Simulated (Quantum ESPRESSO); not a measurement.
# Structure of ZnCu₂SnSe₄

ZnCu₂SnSe₄ (space group I4̄2m, No. 121), a = 5.658 Å and c = 11.336 Å. Cell and atoms were relaxed with vdW-DF in Quantum ESPRESSO.

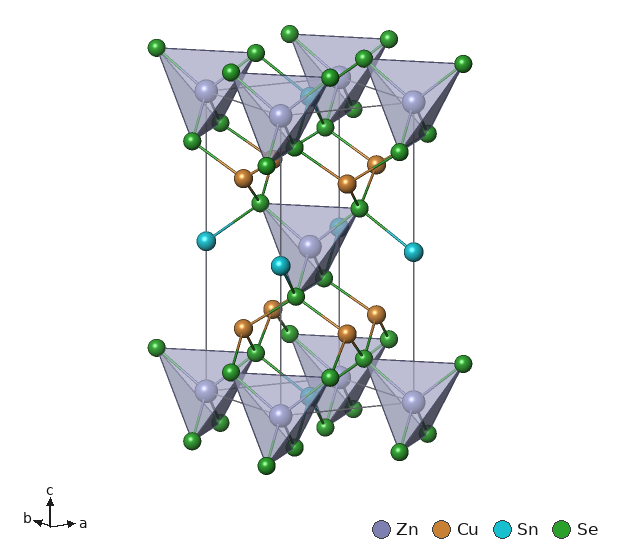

The Zn atoms sit inside the shaded polyhedra. Thin lines mark the conventional cell. Atoms beyond the cell are drawn where they complete the neighbours of those inside.

Each Zn has four Se neighbours, 2.46 Å away, at the corners of a distorted tetrahedron. Each Cu has four Se neighbours, 2.38 Å away, at the corners of a tetrahedron. Around each Sn lie four Se, at the corners of a tetrahedron, 2.59 Å away. No two ZnSe₄ tetrahedra have an atom in common. The CuSe₄ tetrahedra share corners with one another. Each Se is bound to two Cu, one Sn and one Zn. The bonds link all atoms into one three-dimensional net.

The conventional cell holds 2 formula units in 362.9 Å³, which makes a density of 5.74 g/cm³.

The run (Quantum ESPRESSO's pw.x, cell relaxation, vdW-DF-cx, ZnCu2SnSe4, 8 atoms, k-mesh 6×6×6, cutoff 612.3 eV) took 17 min on 4 MPI ranks of Arm Neoverse V2, shared host.

[This study's Quantum ESPRESSO runs used version 7.5.]
